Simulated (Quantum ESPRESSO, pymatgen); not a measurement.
# Which functional gets the lattice constants of Na₂Te right?

Na₂Te in the cubic space group Fm3̄m; a = 7.300 Å, as measured (Inorganic Chemistry 31, 2127 (1992)). The cell and the atoms were relaxed at zero pressure with three functionals in Quantum ESPRESSO.

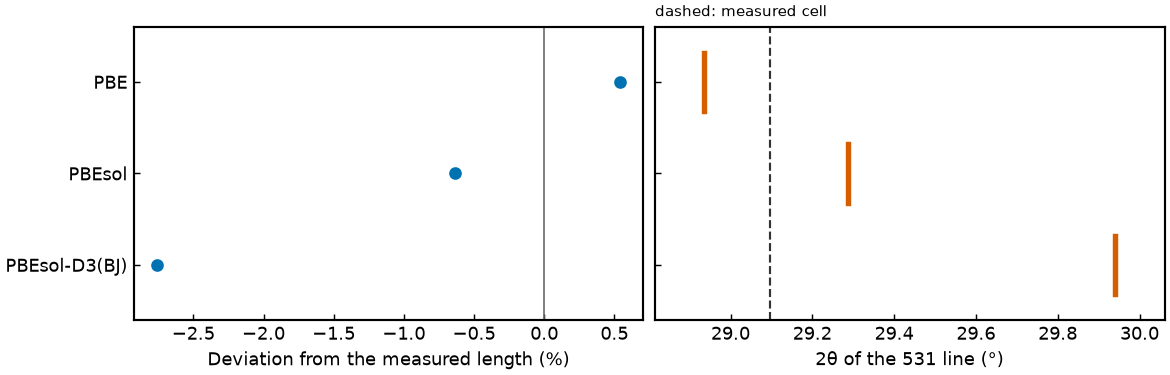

The volume deviates by −8.1 % with PBEsol-D3(BJ), the smallest cell, to +1.6 % with PBE, the largest. The dispersion correction in PBEsol-D3(BJ) makes the cell's volume 6.3 % smaller than with PBEsol alone. In a powder pattern that matters: with X-rays of 0.6199 Å the (531) line stands at 29.10° for the measured cell and between 28.94° and 29.94° for the computed ones, a smaller cell giving the larger angle. The computed cells leave out thermal expansion and zero-point motion, which usually make a real cell slightly larger; the temperature of the measurement isn't recorded.

| functional | a (Å) | volume (%) |
| --- | --- | --- |
| measured | 7.300 |  |
| PBEsol-D3(BJ) | 7.099 | −8.1 |
| PBEsol | 7.254 | −1.9 |
| PBE | 7.339 | +1.6 |

Measured cost of the runs behind these results (Na2Te), on shared hosts:

| program | run | level | atoms | k-mesh | cutoff | hardware | wall time |
| --- | --- | --- | --- | --- | --- | --- | --- |
| pymatgen | X-ray powder pattern | – | – | – | – | 4 threads of Arm Neoverse V1 | 1.9 s |
| Quantum ESPRESSO's pw.x | cell relaxation | PBE | 3 | 8×8×8 | 544.2 eV | 4 MPI ranks of Arm Neoverse V1 | 35 s |
| Quantum ESPRESSO's pw.x | cell relaxation | PBEsol-D3(BJ) | 3 | 8×8×8 | 544.2 eV | 4 MPI ranks of Arm Neoverse V1 | 41 s |
| Quantum ESPRESSO's pw.x | cell relaxation | PBEsol | 3 | 8×8×8 | 544.2 eV | 4 MPI ranks of Arm Neoverse V1 | 34 s |

[This study's Quantum ESPRESSO runs used version 7.5.]
